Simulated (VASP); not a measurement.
# SrCl2 with r2SCAN: from relaxation to properties

Aim: relax SrCl2, then compute properties on the relaxed cell. The steps: full relaxation (r2SCAN), single point with fields (r2SCAN), bands along the symmetry lines (r2SCAN), total and projected DOS (r2SCAN), volume scan with r2SCAN, fit for r2SCAN, vibrations at Γ (r2SCAN) and bands along the symmetry lines (r2SCAN), changed input. The start is a cell from a database of measured crystal structures.

Calculated with VASP 6.6.1; r2SCAN; plane waves and PAW (Sr_sv, Cl).

**1. The structure**

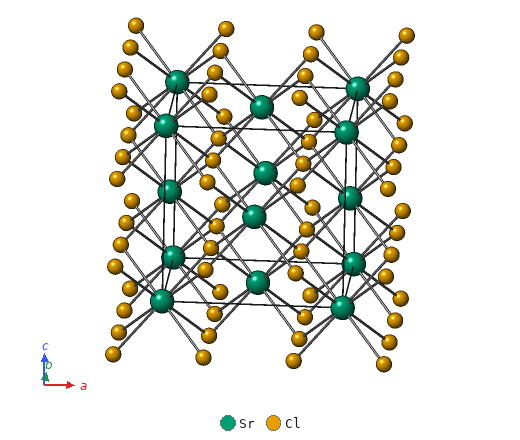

The starting structure, seen slightly off an axis (strontium teal, chlorine orange). This picture shows the conventional cell, with its axes. Some periodic images of atoms are drawn too.

Structure file:

```xyz
3
Lattice="0.0000 3.4884 3.4884 3.4884 0.0000 3.4884 3.4884 3.4884 0.0000" Properties=species:S:1:pos:R:3 pbc="T T T"
Sr    0.0000    0.0000    0.0000
Cl    1.7442    1.7442    1.7442
Cl    5.2325    5.2325    5.2325
```

**2. Full relaxation (r2SCAN)**

The start need not lie at this functional's minimum. ISIF = 3 frees volume, shape and positions, and EDIFFG sets the threshold on forces and stress at which the search stops. r2SCAN adds the kinetic-energy density, costs more than a GGA and is run with LASPH.

INCAR reads:

```
SYSTEM = SrCl2
PREC = Accurate
ENCUT = 400
EDIFF = 1E-06
NELM = 100
ISMEAR = 0
SIGMA = 0.05
LREAL = .FALSE.
ALGO = Normal
METAGGA = R2SCAN
LASPH = .TRUE.
NBANDS = 18
LORBIT = 11
LWAVE = .FALSE.
LCHARG = .FALSE.
KPAR = 2
IBRION = 2
NSW = 60
ISIF = 3
EDIFFG = -0.01
```

POSCAR reads:

```
SrCl2
1.0
    0.0000000000      3.4883500000      3.4883500000
    3.4883500000      0.0000000000      3.4883500000
    3.4883500000      3.4883500000      0.0000000000
Sr Cl
1 2
Direct
    0.0000000000      0.0000000000      0.0000000000
    0.2500000000      0.2500000000      0.2500000000
    0.7500000000      0.7500000000      0.7500000000
```

KPOINTS reads:

```
Automatic mesh
0
Gamma
7 7 7
0 0 0
```

The projector-augmented-wave data sets are Sr_sv and Cl (PBE family, release 64).

Command:

```console
mpirun -np 2 vasp_std
```

Output:

```text
[banner, memory and clock lines left out]
running    2 mpi-ranks, on    1 nodes
 distrk:  each k-point on    1 cores,    2 groups
 distr:  one band on    1 cores,    1 groups

 POSCAR found type information on POSCAR SrCl
 POSCAR found :  2 types and       3 ions
|                                                                             |
|               ----> ADVICE to this user running VASP <----                  |
|                                                                             |
|     You enforced a specific xc type in the INCAR file but a different       |
|     [... a line on the potential file left out ...]
|     I HOPE YOU KNOW WHAT YOU ARE DOING!                                     |
|                                                                             |

 LDA part: xc-table for (None), standard interpolation
 POSCAR, INCAR and KPOINTS ok, starting setup
 FFT: planning ... GRIDC
 FFT: planning ... GRID_SOFT
 FFT: planning ... GRID
 WAVECAR not read
 entering main loop
       N       E                     dE             d eps       ncg     rms          rms(c)
DAV:   1     0.102004591643E+03    0.10200E+03   -0.10255E+04   720   0.994E+02
DAV:   2    -0.345977941126E+02   -0.13660E+03   -0.13248E+03   950   0.218E+02
DAV:   3    -0.423559204990E+02   -0.77581E+01   -0.77377E+01  1000   0.536E+01
DAV:   4    -0.425605082709E+02   -0.20459E+00   -0.20415E+00  1190   0.752E+00
DAV:   5    -0.425631786541E+02   -0.26704E-02   -0.26680E-02  1054   0.778E-01    0.115E+01
DAV:   6    -0.357002142448E+02    0.68630E+01   -0.22056E+00  1170   0.953E+00    0.706E+00
DAV:   7    -0.356754433961E+02    0.24771E-01   -0.59279E-01   972   0.496E+00    0.262E+00
DAV:   8    -0.356855183039E+02   -0.10075E-01   -0.36206E-02   928   0.142E+00    0.927E-01
DAV:   9    -0.356858187109E+02   -0.30041E-03   -0.12631E-02   842   0.644E-01    0.227E-01
DAV:  10    -0.356862077705E+02   -0.38906E-03   -0.45991E-04  1038   0.136E-01    0.927E-02
DAV:  11    -0.356866128575E+02   -0.40509E-03   -0.30600E-04   828   0.129E-01    0.373E-02
DAV:  12    -0.356866237859E+02   -0.10928E-04   -0.83588E-06  1122   0.198E-02    0.881E-03
DAV:  13    -0.356866287982E+02   -0.50123E-05   -0.48647E-06   824   0.149E-02    0.356E-03
DAV:  14    -0.356866287480E+02    0.50227E-07   -0.14761E-07   904   0.269E-03
   1 F= -.35686629E+02 E0= -.35686629E+02  d E =-.356866E+02
 curvature:   0.00 expect dE= 0.000E+00 dE for cont linesearch  0.000E+00
 trial: gam= 0.00000 g(F)=  0.448E-46 g(S)=  0.121E-02 ort = 0.000E+00 (trialstep = 0.100E+01)
 search vector abs. value=  0.121E-02
 bond charge predicted
       N       E                     dE             d eps       ncg     rms          rms(c)
DAV:   1    -0.356936720786E+02   -0.70433E-02   -0.17076E-01   902   0.279E+00    0.603E-01
DAV:   2    -0.356886110870E+02    0.50610E-02   -0.13231E-02   940   0.682E-01    0.240E-01
DAV:   3    -0.356872583527E+02    0.13527E-02   -0.39175E-03  1196   0.355E-01    0.113E-01
DAV:   4    -0.356872421501E+02    0.16203E-04   -0.17696E-04  1320   0.813E-02    0.685E-02
DAV:   5    -0.356872545242E+02   -0.12374E-04   -0.12086E-04  1306   0.570E-02    0.262E-02
DAV:   6    -0.356872507360E+02    0.37882E-05   -0.46289E-06   944   0.163E-02    0.285E-03
DAV:   7    -0.356872503623E+02    0.37370E-06   -0.34792E-07   500   0.432E-03
   2 F= -.35687250E+02 E0= -.35687250E+02  d E =-.621614E-03
 trial-energy change:   -0.000622  1 .order   -0.000620   -0.001208   -0.000032
 step:   1.0276(harm=  1.0276)  dis= 0.00000  next Energy=   -35.687249 (dE=-0.620E-03)
 reached required accuracy - stopping structural energy minimisation
```

Run time: 2.6 min. Hardware: 2 MPI ranks of AMD EPYC 7R43, shared host; peak memory 0.3 GiB; 5.2 min of CPU time.

The logs omit lines about the potential files and the build; timing stands in the text.

OUTCAR, selected parts (step 2):

```text
ion  position               nearest neighbor table
   1  0.000  0.000  0.000-   3 3.02   3 3.02   3 3.02   2 3.02   3 3.02   2 3.02   2 3.02   2 3.02

  LATTYP: Found a face centered cubic cell.
 ALAT       =     6.9767000000

 Subroutine GETGRP returns: Found 48 space group operations
 (whereof 48 operations were pure point group operations)

The static configuration has the point symmetry O_h .

 Found     20 irreducible k-points:

   k-points           NKPTS =     20   k-points in BZ     NKDIM =     20   number of bands    NBANDS=     18

   dimension x,y,z NGX =    32 NGY =   32 NGZ =   32
   dimension x,y,z NGXF=    64 NGYF=   64 NGZF=   64

   ENCUT  =  400.0 eV  29.40 Ry    5.42 a.u.   8.04  8.04  8.04*2*pi/ulx,y,z

   NELECT =      24.0000    total number of electrons

 k-points in reciprocal lattice and weights: Automatic mesh
   0.00000000  0.00000000  0.00000000       0.003
   0.14285714  0.00000000  0.00000000       0.023
   0.28571429  0.00000000  0.00000000       0.023
   0.42857143  0.00000000  0.00000000       0.023
   0.14285714  0.14285714  0.00000000       0.017
   0.28571429  0.14285714  0.00000000       0.070
   0.42857143  0.14285714  0.00000000       0.070
  -0.42857143  0.14285714  0.00000000       0.070
  -0.28571429  0.14285714  0.00000000       0.070
[...]
-0.42857143  0.42857143  0.14285714       0.070
  -0.28571429  0.42857143  0.14285714       0.070

 average (electrostatic) potential at core
       1 -43.4136       2 -96.4954       3 -96.4954

 E-fermi :  -0.0081

 k-point     1 :       0.0000    0.0000    0.0000
  band No.  band energies     occupation
    ...
      8      -2.3930      2.00000
      9      -2.3930      2.00000
     10      -0.6141      2.00000
     11      -0.6141      2.00000
     12      -0.6141      2.00000
     13       5.6658      0.00000
     14       6.4204      0.00000
     15       6.4204      0.00000
     16       9.3406      0.00000
     17       9.3406      0.00000
    ...

 k-point     2 :       0.1429    0.0000    0.0000
  band No.  band energies     occupation
    ...
      8      -2.3180      2.00000
      9      -2.2560      2.00000
     10      -0.8396      2.00000
     11      -0.7239      2.00000
     12      -0.7239      2.00000
     13       6.1008      0.00000
     14       6.5730      0.00000
     15       6.5730      0.00000
     16       8.4984      0.00000
     17       9.1617      0.00000
    ...

 k-point     3 :       0.2857    0.0000    0.0000
  band No.  band energies     occupation
    ...
      8      -2.1176      2.00000
      9      -1.9561      2.00000
     10      -1.2851      2.00000
     11      -0.9893      2.00000
     12      -0.9893      2.00000
     13       6.8575      0.00000
     14       6.8575      0.00000
     15       6.8847      0.00000
     16       8.2757      0.00000
     17       9.0056      0.00000
    ...

  Total        0.0042431      0.0042431      0.0042431      0.0000000     -0.0000000      0.0000000
  in kB        0.0794674      0.0794674      0.0794674      0.0000000     -0.0000000      0.0000000
  external PRESSURE =       0.0794674 kB  Pullay stress =       0.0000000 kB

  energy-cutoff  :      400.00
  volume of cell :       85.55
      direct lattice vectors                 reciprocal lattice vectors
     0.000000000  3.497225528  3.497225528    -0.142970476  0.142970476  0.142970476
     3.497225528  0.000000000  3.497225528     0.142970476 -0.142970476  0.142970476
     3.497225528  3.497225528 -0.000000000     0.142970476  0.142970476 -0.142970476

 POSITION                                       TOTAL-FORCE (eV/Angst)
 -----------------------------------------------------------------------------------
      3.49723      0.00000      3.49723         0.000000     -0.000000      0.000000
      1.74861      1.74861      1.74861        -0.000000     -0.000000     -0.000000
      5.24584      5.24584      5.24584         0.000000      0.000000      0.000000
 -----------------------------------------------------------------------------------
    total drift:                                0.000000     -0.000000      0.000000

  FREE ENERGIE OF THE ION-ELECTRON SYSTEM (eV)
  ---------------------------------------------------
  free  energy   TOTEN  =       -35.6872503623 eV

  energy  without entropy=      -35.6872503623  energy(sigma->0) =      -35.68725036

 reached required accuracy - stopping structural energy minimisation

 total charge
# of ion       s       p       d       tot
------------------------------------------
    1        1.995   5.856   0.136   7.987
    2        1.599   3.613   0.000   5.212
    3        1.599   3.613   0.000   5.212
--------------------------------------------------
tot          5.193  13.082   0.136  18.411

[... 3 further parts left out ...]
```

CONTCAR:

```
SrCl2
   1.00000000000000
     0.0000000000000000    3.4972255283711391    3.4972255283711391
     3.4972255283711391    0.0000000000000000    3.4972255283711391
     3.4972255283711391    3.4972255283711391   -0.0000000000000000
  Sr              Cl
     1     2
Direct
     0.0000000000000000    1.0000000000000000    0.0000000000000000
     0.2500000000000000    0.2500000000000000    0.2500000000000000
     0.7500000000000000    0.7500000000000000    0.7500000000000000
```

The gap is read on the k-mesh alone, so it is an upper bound where the band edges lie off the mesh. The PAW data sets were made with PBE, which is usual practice but a small mismatch for other functionals. The run keeps the 48 symmetry operations of its start, so it cannot find a distortion of lower symmetry.

The steps of the relaxation:

```tsv
step	energy less that of the first step (eV)	largest force (eV/Å)	pressure (GPa)	volume (Å³)
1	0.0000	0.0000	0.30	84.90
2	-0.0006	0.0000	0.01	85.55
```

```tsv
conventional cell, symmetrised	before	after	change
a (Å)	6.977	6.994	+0.3 %
b (Å)	6.977	6.994	+0.3 %
c (Å)	6.977	6.994	+0.3 %
volume (Å³/atom)	28.30	28.52	+0.8 %
```

Final coordinates:

```xyz
3
Lattice="0.0000 3.4972 3.4972 3.4972 0.0000 3.4972 3.4972 3.4972 0.0000" Properties=species:S:1:pos:R:3 pbc="T T T"
Sr    0.0000    0.0000    0.0000
Cl    1.7486    1.7486    1.7486
Cl    5.2458    5.2458    5.2458
```

Numbers from this step:

```
electrons                       : 24
bands                           : 18
irreducible k-points            : 20
symmetry operations             : 48
free energy (TOTEN)             : -35.69 eV
Fermi energy                    : -0.0081 eV
pressure                        : 0.007947 GPa
metallic                        : no
valence top at k                : -0.4286, 0.4286, 0
conduction bottom at k          : 0, 0, 0
least direct gap at k           : 0.4286, 0.4286, 0
SCF cycles over all ionic steps : 21
gap on the k-mesh               : 5.970 eV
least direct gap on the k-mesh  : 6.194 eV
```

It ends with forces that vanish by symmetry and a pressure of 0.01 GPa. The volume lies +0.8 % from that of the database's start.

**3. Single point with fields (r2SCAN)**

A single point on the relaxed cell gives a clean self-consistent state, with density, ELF and potential written out.

Changes to INCAR since step 2:

```diff
@@ -14,7 +14,5 @@
 LWAVE = .FALSE.
-LCHARG = .FALSE.
-KPAR = 2
-IBRION = 2
-NSW = 60
-ISIF = 3
-EDIFFG = -0.01
+LCHARG = .TRUE.
+ISIF = 2
+LELF = .TRUE.
+LVHAR = .TRUE.
```

POSCAR reads:

```
SrCl2
1.0
    0.0000000000      3.4972255284      3.4972255284
    3.4972255284      0.0000000000      3.4972255284
    3.4972255284      3.4972255284      0.0000000000
Sr Cl
1 2
Direct
    0.0000000000      0.0000000000      0.0000000000
    0.2500000000      0.2500000000      0.2500000000
    0.7500000000      0.7500000000      0.7500000000
```

KPOINTS is that of step 2.

Command:

```console
mpirun -np 2 vasp_std
```

Output:

```text
[banner, memory and clock lines left out]
running    2 mpi-ranks, on    1 nodes
 distrk:  each k-point on    2 cores,    1 groups
 distr:  one band on    1 cores,    2 groups

 POSCAR found type information on POSCAR SrCl
 POSCAR found :  2 types and       3 ions
 [... a notice as in an earlier step ...]

 LDA part: xc-table for (None), standard interpolation
 POSCAR, INCAR and KPOINTS ok, starting setup
 FFT: planning ... GRIDC
 FFT: planning ... GRID_SOFT
 FFT: planning ... GRID
 WAVECAR not read
 entering main loop
       N       E                     dE             d eps       ncg     rms          rms(c)
DAV:   1     0.982123363955E+02    0.98212E+02   -0.99701E+03   720   0.983E+02
DAV:   2    -0.347892054809E+02   -0.13300E+03   -0.12958E+03   960   0.211E+02
DAV:   3    -0.423683817166E+02   -0.75792E+01   -0.75604E+01  1002   0.528E+01
DAV:   4    -0.425577293809E+02   -0.18935E+00   -0.18902E+00  1174   0.724E+00
DAV:   5    -0.425603165459E+02   -0.25872E-02   -0.25862E-02  1042   0.796E-01    0.113E+01
DAV:   6    -0.357006978911E+02    0.68596E+01   -0.21934E+00  1172   0.951E+00    0.696E+00
DAV:   7    -0.356763410548E+02    0.24357E-01   -0.59212E-01   980   0.493E+00    0.260E+00
DAV:   8    -0.356863547981E+02   -0.10014E-01   -0.34934E-02   952   0.140E+00    0.925E-01
DAV:   9    -0.356868999004E+02   -0.54510E-03   -0.12324E-02   838   0.638E-01    0.226E-01
DAV:  10    -0.356872926295E+02   -0.39273E-03   -0.44752E-04   992   0.133E-01    0.926E-02
DAV:  11    -0.356877026435E+02   -0.41001E-03   -0.30332E-04   810   0.129E-01    0.349E-02
DAV:  12    -0.356877136990E+02   -0.11056E-04   -0.77715E-06  1150   0.186E-02    0.848E-03
DAV:  13    -0.356877188573E+02   -0.51583E-05   -0.49443E-06   796   0.149E-02    0.346E-03
DAV:  14    -0.356877188139E+02    0.43429E-07   -0.14899E-07   904   0.268E-03
   1 F= -.35687719E+02 E0= -.35687719E+02  d E =-.611880E-18
```

It took 86 s on 2 MPI ranks; peak memory 0.25 GiB; 2.8 min of CPU time.

OUTCAR, selected parts (step 3):

```text
  LATTYP: Found a face centered cubic cell.
 ALAT       =     6.9944510568

The static configuration has the point symmetry O_h .

 Found     20 irreducible k-points:

   ENCUT  =  400.0 eV  29.40 Ry    5.42 a.u.   8.07  8.07  8.07*2*pi/ulx,y,z

   NELECT =      24.0000    total number of electrons

 E-fermi :  -0.0080

 k-point     1 :       0.0000    0.0000    0.0000
  band No.  band energies     occupation
    ...
      8      -2.3930      2.00000
      9      -2.3930      2.00000
     10      -0.6142      2.00000
     11      -0.6142      2.00000
     12      -0.6142      2.00000
     13       5.6658      0.00000
     14       6.4206      0.00000
     15       6.4206      0.00000
     16       9.3406      0.00000
     17       9.3406      0.00000
    ...

 k-point     2 :       0.1429    0.0000    0.0000
  band No.  band energies     occupation
    ...
      8      -2.3181      2.00000
      9      -2.2560      2.00000
     10      -0.8396      2.00000
     11      -0.7240      2.00000
     12      -0.7240      2.00000
     13       6.1007      0.00000
     14       6.5732      0.00000
     15       6.5732      0.00000
     16       8.4985      0.00000
     17       9.1618      0.00000
    ...

  Total        0.0026687      0.0026687      0.0026687      0.0000000      0.0000000     -0.0000000
  in kB        0.0499821      0.0499821      0.0499821      0.0000000      0.0000000     -0.0000000
  external PRESSURE =       0.0499821 kB  Pullay stress =       0.0000000 kB

  energy-cutoff  :      400.00
  volume of cell :       85.55
      direct lattice vectors                 reciprocal lattice vectors
     0.000000000  3.497225528  3.497225528    -0.142970476  0.142970476  0.142970476
     3.497225528  0.000000000  3.497225528     0.142970476 -0.142970476  0.142970476
     3.497225528  3.497225528  0.000000000     0.142970476  0.142970476 -0.142970476

 POSITION                                       TOTAL-FORCE (eV/Angst)
 -----------------------------------------------------------------------------------
      0.00000      0.00000      0.00000        -0.000000     -0.000000     -0.000000
      1.74861      1.74861      1.74861        -0.000000     -0.000000     -0.000000
      5.24584      5.24584      5.24584         0.000000      0.000000      0.000000
 -----------------------------------------------------------------------------------
    total drift:                                0.000000     -0.000000      0.000000

  FREE ENERGIE OF THE ION-ELECTRON SYSTEM (eV)
  ---------------------------------------------------
  free  energy   TOTEN  =       -35.6877188139 eV

  energy  without entropy=      -35.6877188139  energy(sigma->0) =      -35.68771881

 total charge
# of ion       s       p       d       tot
------------------------------------------
    1        1.995   5.856   0.136   7.987
    2        1.599   3.613   0.000   5.212
    3        1.599   3.613   0.000   5.212
--------------------------------------------------
tot          5.193  13.083   0.136  18.412

[... 4 parts as in an earlier step ...]

[... 6 further parts left out ...]
```

This step gave:

- SCF cycles: 14
- Fermi energy: -0.008 eV
- pressure: 0.004998 GPa

Valence electrons inside each PAW sphere by angular momentum. Sphere charges, by row:

```tsv
atom	s (e)	p (e)	d (e)	tot (e)
Sr1	1.995	5.856	0.136	7.987
Cl2	1.599	3.613	0	5.212
Cl3	1.599	3.613	0	5.212
```

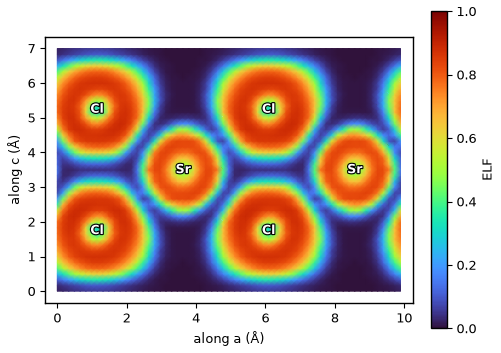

ELF in the ac plane of a cell with a along [110], b along [-110] and c along [001] of the cube at fractional y = 0.000, with atoms of Sr and Cl within 0.2 Å of it. It is the smooth field of the valence electrons, not physical close to the nuclei. The map starts off the cell's origin, so that atoms lie inside it.

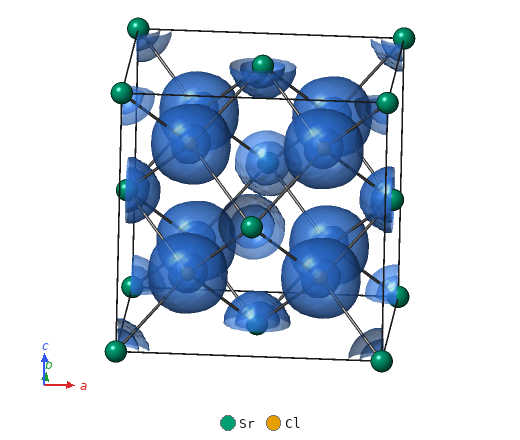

Surface of ELF = 0.81.

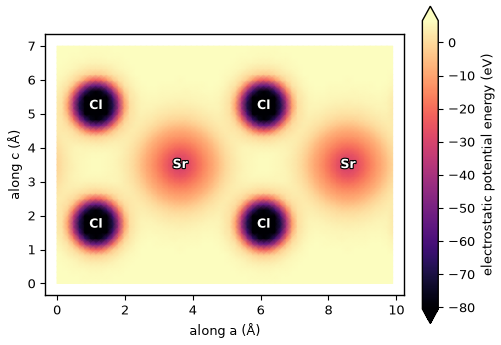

Electrostatic potential energy in the ac plane of a cell with a along [110], b along [-110] and c along [001] of the cube at fractional y = 0.000, with atoms of Sr and Cl within 0.2 Å of it. With pseudopotentials it is smooth inside the atoms' cores, unlike the true potential. The map starts off the cell's origin, so that atoms lie inside it.

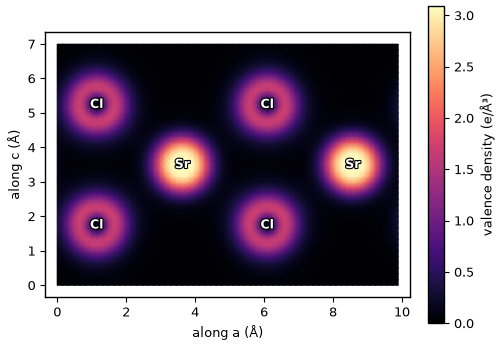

Valence density in the ac plane of a cell with a along [110], b along [-110] and c along [001] of the cube at fractional y = 0.000, with atoms of Sr and Cl within 0.2 Å of it. It is the smooth field of the valence electrons, not physical close to the nuclei. The map starts off the cell's origin, so that atoms lie inside it.

In this run the pressure is 0.00 GPa, small enough to go on.

(Continued in part 2 of 4.)

[Lines on the potential files, build, host, timing and source positions are cut from VASP's logs without a mark.]

[Logs are printed without paths, hosts, clocks, repeated set-up lines and the standing remarks that a program may print on its own settings, such as how far it seeks lower states.]

[Hosts, paths, dates, database ids (printed as entryN), source tags and the programs' standing remarks are cut or masked in the printed files.]

[A measured line is paired with the nearest computed mode of its activity, which favours agreement.]

[In band tables of VASP the shares of atoms and orbitals are scaled to a sum of 1 inside the atoms' spheres.]
